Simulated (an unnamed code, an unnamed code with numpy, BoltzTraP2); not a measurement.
# CrAgS2: band edges, effective masses and transport, part 4 of 4

Aim: where do the bands of CrAgS2 have their extrema, how heavy are electrons and holes, and what Seebeck coefficient follows?

unnamed code; DFT PBEsol, scalar-relativistic, plane waves, PAW.

So far, hole density-of-states mass at 300 K (m_e): step 8 (transport from the interpolated bands) 3.94.

The database entry behind the starting cell differs from later determinations by our own check (c about 0.3 % short), so it need not match the best structure at ambient conditions.

## Step 9: The same bands in BoltzTraP2

BoltzTraP2 reads the same dense bands, as an independent check.

This step: DFT PBEsol, scalar-relativistic, plane waves, PAW; rigid bands, constant relaxation time (BoltzTraP2 26.3.1).

Launch:

```console
$ btp2 -vv -n 2 interpolate -m 5 -e -0.1 -E 0.1 boltztrap.boltztrap
$ btp2 -vv -n 2 integrate interpolation.bt2 300:801:250
```

Numbers of over 12 decimals in the logs are rounded to 6 here.

The log of the run:

```text
[... loader messages cut ...]
INFO    │ successfully loaded a VASP calculation
INFO    │ Fermi energy: 0.385156
INFO    │ Number of independent second-order linear response tensors: 2
INFO    │ Nvalence (before BANDANA) = 45.0
INFO    │ BANDANA output
INFO    │ 18 0.257072 0.322460 True
INFO    │ 19 0.275924 0.326970 True
INFO    │ 20 0.299785 0.331037 True
INFO    │ 21 0.325141 0.356540 True
INFO    │ 22 0.346071 0.368959 True
INFO    │ 23 0.352167 0.374193 True
INFO    │ 24 0.398249 0.465685 True
INFO    │ 25 0.430563 0.465685 True
INFO    │ 26 0.457436 0.540150 True
INFO    │ 50 0.263290 0.290778 True
INFO    │ 51 0.272463 0.332067 True
INFO    │ 52 0.289242 0.365990 True
INFO    │ 53 0.309485 0.365990 True
INFO    │ 54 0.396123 0.435461 True
INFO    │ 55 0.421001 0.455637 True
INFO    │ 56 0.421001 0.464322 True
INFO    │ 57 0.458471 0.507963 True
INFO    │ 58 0.476956 0.507963 True
INFO    │ Nvalence (after BANDANA chops off low and high lying bands) = 10.0
INFO    │ there are 580 irreducible k points in the input
INFO    │ 2900 irreducible k points have been requested
INFO    │ 12 unique rotations
INFO    │ 34800 total k points in the sphere
INFO    │ 3056
```

Wall time 8.7 s (2 threads of Intel Xeon 6975P-C (Granite Rapids), shared host); peak memory 1.3 GiB; 13 s of CPU time.

Resolved: 1.6 or more steps of the interpolation mesh to the thermal or Fermi wavevector, and some 400 points in the thermal shell; interpolated between the rows of .condtens and .halltens to the stated doping; y agrees with x. Transport, by row:

```
T (K)  doping (cm^-3, + holes)  mu - E_VBM (eV)  S x (uV/K)  S z (uV/K)  sigma/tau x (1/(Ω m s))  sigma/tau z (1/(Ω m s))  kappa_e/tau x (W/(m K s))  kappa_e/tau z (W/(m K s))  R_H xyz, B along z (cm³/C)  resolved by the mesh
  300                 -1.00e21           0.7576       -68.2       -68.3                  4.09e19                  3.36e19                    2.89e14                    2.34e14                    -0.00571                   yes
  300                 -3.00e20           0.6608      -120.8      -120.4                  1.26e19                  1.03e19                    8.26e13                    6.82e13                     -0.0192                   yes
  300                 -1.00e20           0.6085      -195.7      -194.2                  4.22e18                  3.49e18                    2.53e13                    2.09e13                     -0.0571                   yes
  300                 -3.00e19           0.5687        -293      -291.4                  1.27e18                  1.06e18                    7.20e12                    5.95e12                       -0.19                   yes
  300                 -1.00e19           0.5377      -385.9      -384.3                  4.24e17                  3.52e17                    2.36e12                    1.95e12                       -0.57                   yes
  300                 -1.00e18           0.4771      -583.5      -581.9                  4.24e16                  3.52e16                    2.33e11                    1.93e11                        -5.7                   yes
  300                  1.00e18           0.1366       686.9       672.8                  1.54e16                  2.55e16                    8.99e10                    1.17e11                        3.29                   yes
  300                  1.00e19           0.0768       489.4         475                  1.54e17                  2.54e17                    8.98e11                    1.16e12                       0.327                   yes
  300                  3.00e19           0.0478       396.5       381.5                  4.58e17                  7.55e17                    2.67e12                    3.46e12                       0.107                   yes
  300                  1.00e20           0.0146       298.5       281.6                  1.49e18                  2.45e18                    8.64e12                    1.12e13                      0.0306                   yes
  300                  3.00e20          -0.0191       216.2       195.1                  4.23e18                  6.84e18                    2.43e13                    3.18e13                     0.00892                   yes
  300                  1.00e21           -0.066         136       109.7                  1.28e19                  1.87e19                    7.18e13                    9.48e13                     0.00183                   yes
  550                 -1.00e21           0.7422      -117.4      -114.9                  3.97e19                  3.24e19                    4.77e14                    3.77e14                     -0.0056                   yes
  550                 -3.00e20           0.6364        -192      -190.7                  1.23e19                  1.01e19                    1.42e14                    1.14e14                      -0.019                   yes
  550                 -1.00e20           0.5676      -276.4        -275                  4.14e18                  3.40e18                    4.64e13                    3.75e13                      -0.057                   yes
  550                 -3.00e19           0.5044      -376.2      -374.6                  1.25e18                  1.02e18                    1.40e13                    1.14e13                       -0.19                   yes
  550                 -1.00e19           0.4508      -467.5      -464.4                  4.18e17                  3.44e17                    5.33e12                    4.76e12                      -0.566                   yes
  550                 -1.00e18           0.3554      -528.5      -457.6                  6.13e16                  5.32e16                    5.86e12                    7.36e12                       -3.54                   yes
  550                  1.00e18           0.2913        57.2       237.5                  3.23e16                  3.71e16                    1.02e13                    1.01e13                       -2.89                   yes
  550                  1.00e19           0.1963       550.6       537.6                  1.31e17                  1.85e17                    3.57e12                    3.39e12                       0.175                   yes
  550                  3.00e19           0.1441       477.6       455.6                  3.84e17                  5.47e17                    4.11e12                    4.85e12                      0.0685                   yes
  550                  1.00e20           0.0857       377.4       354.3                  1.27e18                  1.80e18                    1.10e13                    1.40e13                      0.0203                   yes
  550                  3.00e20           0.0298       285.6       262.3                  3.74e18                  5.20e18                    3.20e13                    4.12e13                     0.00626                   yes
  550                  1.00e21          -0.0404       188.3       166.5                  1.19e19                  1.56e19                    1.04e14                    1.35e14                     0.00148                   yes
  800                 -1.00e21           0.7181      -156.3      -152.4                  3.80e19                  3.06e19                    6.04e14                    4.73e14                    -0.00548                   yes
  800                 -3.00e20           0.5975      -242.2        -239                  1.18e19                  9.62e18                    1.89e14                    1.50e14                     -0.0187                   yes
  800                 -1.00e20           0.5099      -327.9      -323.6                  4.03e18                  3.28e18                    7.20e13                    6.11e13                     -0.0556                   yes
  800                 -3.00e19           0.4274      -400.8      -384.3                  1.33e18                  1.10e18                    5.04e13                    5.32e13                      -0.166                   yes
  800                 -1.00e19           0.3745      -384.4      -330.6                  6.75e17                  5.80e17                    6.96e13                    7.88e13                      -0.301                   yes
  800                 -1.00e18           0.3409      -290.3      -193.6                  4.79e17                  4.38e17                    9.09e13                    9.94e13                      -0.364                    no
  800                  1.00e18           0.3332      -255.5        -149                  4.50e17                  4.20e17                    9.58e13                    1.03e14                      -0.366                    no
  800                  1.00e19           0.2997       -47.8        75.4                  3.90e17                  4.05e17                    1.08e14                    1.06e14                      -0.286                   yes
  800                  3.00e19           0.2477       270.1       330.7                  4.79e17                  5.73e17                    8.96e13                    7.76e13                     -0.0621                   yes
  800                  1.00e20           0.1686       383.8       376.1                  1.20e18                  1.54e18                    4.62e13                    4.22e13                      0.0115                   yes
  800                  3.00e20           0.0899       317.9       300.4                  3.46e18                  4.42e18                    4.88e13                    5.51e13                     0.00543                   yes
  800                  1.00e21          -0.0052       219.7       202.9                  1.12e19                  1.38e19                    1.28e14                    1.55e14                     0.00154                   yes
```

Where its mesh resolves the carriers it lies within 1 µV/K of the own sums, in the mean over directions.

## Step 10: Transport again, with the gap or the interpolation changed

Another number of star functions tests whether the interpolation has settled.

This step: DFT PBEsol, scalar-relativistic, plane waves, PAW (unnamed code with numpy post-processing).

Mean of the diagonal. Seebeck coefficient against n-type doping:

| n-type doping (cm^-3) | 300 K (μV/K) | 600 K (μV/K) | 900 K (μV/K) |
| --- | --- | --- | --- |
| 1.0e17 | -782 | -296 | -228 |
| 1.0e18 | -584 | -412 | -236 |
| 3.0e18 | -489 | -500 | -253 |
| 1.0e19 | -386 | -472 | -300 |
| 3.0e19 | -293 | -388 | -358 |
| 1.0e20 | -196 | -288 | -335 |
| 3.0e20 | -120 | -203 | -256 |
| 1.0e21 | -68 | -125 | -168 |

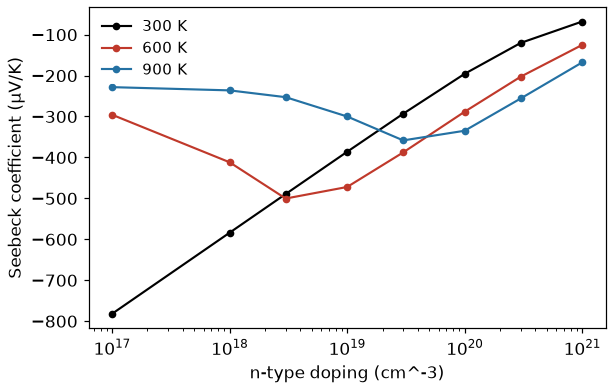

Seebeck coefficient, plotted against n-type doping.

Mean of the diagonal. Seebeck coefficient against p-type doping:

```
p-type doping (cm^-3)  300 K (μV/K)  600 K (μV/K)  900 K (μV/K)
               1.0e17           880          -262          -226
               1.0e18           683         -84.5          -218
               3.0e18           588           258          -199
               1.0e19           485           509          -125
               3.0e19           392           474          88.4
               1.0e20           293           379           332
               3.0e20           209           287           315
               1.0e21           128           189           223
```

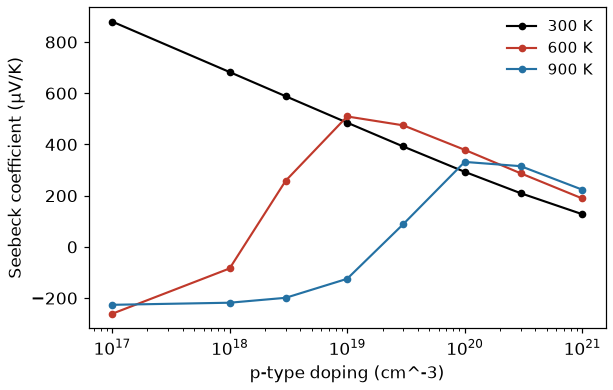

Seebeck coefficient against p-type doping.

The hot, lightly doped rows show conduction by both carriers. Its onset is set by the gap, which a semilocal level does not get right.

Settings: bands on 18×18×18 points, 7650 star functions (12 a point), sums on 120×120×120; no shift of the gap.

For p-type 1e18 cm⁻³ at 900 K the Seebeck coefficient goes from -218 to -218 µV/K.

## Step 11: Results

```
gap                                                      : 0.592 eV, indirect
valence-band maximum                                     : k = (0, 0.17, -0.17)
conduction-band minimum                                  : k = (-0.75, -0.34, -0.34)
electron masses (mₑ)                                     : 0.438, 0.453, 4.92
electron valleys                                         : 6
hole masses (mₑ)                                         : 0.36, 1.94, 2.1
hole valleys                                             : 6
Seebeck coefficient at 300 K, n-type 1e19 cm⁻³ (x, y, z) : -386, -386, -386 µV/K
Seebeck coefficient at 300 K, p-type 1e19 cm⁻³ (x, y, z) : 490, 490, 475 µV/K
```

What this shows: CrAgS2 has an indirect gap of 0.59 eV at this level, from k = (0, 0.17, -0.17) to k = (-0.75, -0.34, -0.34), with conductivity masses of 0.64 mₑ (from the curvature) for electrons and 0.80 mₑ for holes. The conduction valley is strongly anisotropic: its heaviest mass is 11 times its lightest. A second conduction valley lies only 0.008 eV higher, about kT at 300 K or less and within the error of the functional, so it shares the electrons and the place of the minimum is not settled. At 1e20 cm⁻³ and 300 K the power factor over τ is about equal for electrons and holes. At low doping and high temperature, carriers excited across this gap cut the Seebeck coefficient and raise the Lorenz number. BoltzTraP2 and the finer own interpolation differ by 0 µV/K in the median over 12 shared points, 1 at most. Between 1e17 and 1e18 cm⁻³ the Seebeck coefficient of holes falls by 197 µV/K, the (k/e) ln 10 = 198 µV/K a decade of a non-degenerate gas. Semilocal functionals usually give gaps that are too small, and light masses that are too light along with them. Spin–orbit coupling is left out, which can shift and split bands of the heavier elements. The cell is held at the given size, where this functional leaves a pressure of -3.4 GPa; gaps, masses and elastic constants belong to that cell. The cell carries a net moment that comes from the starting order; the ground state may order otherwise, with other bands. With a net moment the two band edges can belong to opposite spins, so this gap need not be an optical one.

[Launcher and loader lines and one remark on files are left out of these logs.]

[Logs are printed without paths, hosts, clocks, repeated set-up lines and the standing remarks that a program may print on its own settings, such as how far it seeks lower states.]

[Hosts, paths, dates, database ids (printed as entryN), source tags and the programs' standing remarks are cut or masked in the printed files.]
